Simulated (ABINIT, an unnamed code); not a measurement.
WO3 (Pm-3m), treated twice.

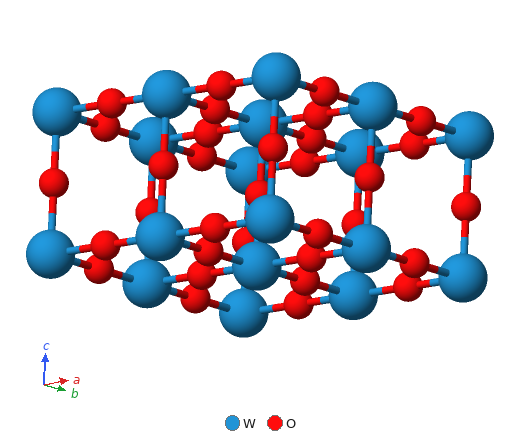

The structure (tungsten blue, oxygen red). 2×2×1 cells are drawn. Some periodic images of atoms are drawn too.

Symmetry: Pm-3m, No. 221, cubic system. The conventional cell has a = 3.806 Å, b = 3.806 Å, c = 3.806 Å, α = 90.00°, β = 90.00°, γ = 90.00°. Nearest to W lie 6 O at 1.90 Å. O has 2 W at 1.90 Å nearest. Farther neighbours and most contacts between anions are not listed.

```xyz
4
Lattice="3.8062 0.0000 0.0000 0.0000 3.8062 0.0000 0.0000 0.0000 3.8062" Properties=species:S:1:pos:R:3 pbc="T T T"
W     0.0000    0.0000    0.0000
O     0.0000    0.0000    1.9031
O     0.0000    1.9031    0.0000
O     1.9031    0.0000    0.0000
```

The cell and positions are those that the Materials Project relaxed with its own functionals (PBE, PBE+U or r2SCAN), kept fixed. Spin-orbit coupling is left out unless a run names it.

The first (ABINIT, G0W0 on LDA, norm-conserving files, 4×4×4 mesh, 52 bands, screening to 114.3 eV, Godby-Needs plasmon pole) moved the gap on the mesh from 0.54 eV to 1.61 eV.

**Question.** What gap does the second give (ABINIT, G0W0 on LDA, norm-conserving files, 4×4×4 mesh, 105 bands, screening to 176.9 eV, Godby-Needs plasmon pole)?

1.43 eV, that is −0.18 eV from the first. More bands and a higher cutoff deepen the correlation part, unequally for the two edges.

In the G0W0 run levels were corrected at 2 k points alone, so a gap called «on the mesh» is the least over those, and an edge elsewhere would be missed.

The 4×4×4 mesh is coarse for this cell, which bears on the long-range parts of exchange and screening.

Measured cost of this study's runs, whether or not they are used above (ABINIT, LDA, WO3, 4 atoms, cutoff 36 Ha), all on 4 MPI ranks of Arm Neoverse V1, shared host:

| run | k-mesh | bands | screening cutoff | frequencies | wall time |
| --- | --- | --- | --- | --- | --- |
| SCF | 6×6×6 | – | – | – | 21 s |
| states at fixed density | 4×4×4 | 113 | – | – | 2.1 min |
| screening | 4×4×4 | 52 | 4.2 Ha | plasmon pole | 19 s |
| G0W0 self-energy | 4×4×4 | 52 | 4.2 Ha | plasmon pole | 5.5 s |
| screening | 4×4×4 | 105 | 6.5 Ha | plasmon pole | 60 s |
| G0W0 self-energy | 4×4×4 | 105 | 6.5 Ha | plasmon pole | 17 s |

Each time is that of one step. Some steps read the files of earlier runs, which need not all be listed here.

[Paths, hosts, dates, memory and timing lines, banners, echoed tables and standing remarks are left out of the program output.]

[Logs are printed without paths, hosts, clocks, repeated set-up lines and the standing remarks that a program may print on its own settings, such as how far it seeks lower states.]

[Runs of the session that timed out or met a known fault of the program may be left out.]

[Hosts, paths, dates, database ids (printed as entryN), source tags and the programs' standing remarks are cut or masked in the printed files.]

[G0W0 gaps are taken among the corrected bands and points alone; a level outside them can change the order at an edge.]

[Where the unnamed code stands beside ABINIT at settings called matched, ABINIT's density can come from a denser mesh and the files from another edition; pairs whose starting gaps differed by over 0.03 eV were left out, so agreement reads better than it is.]
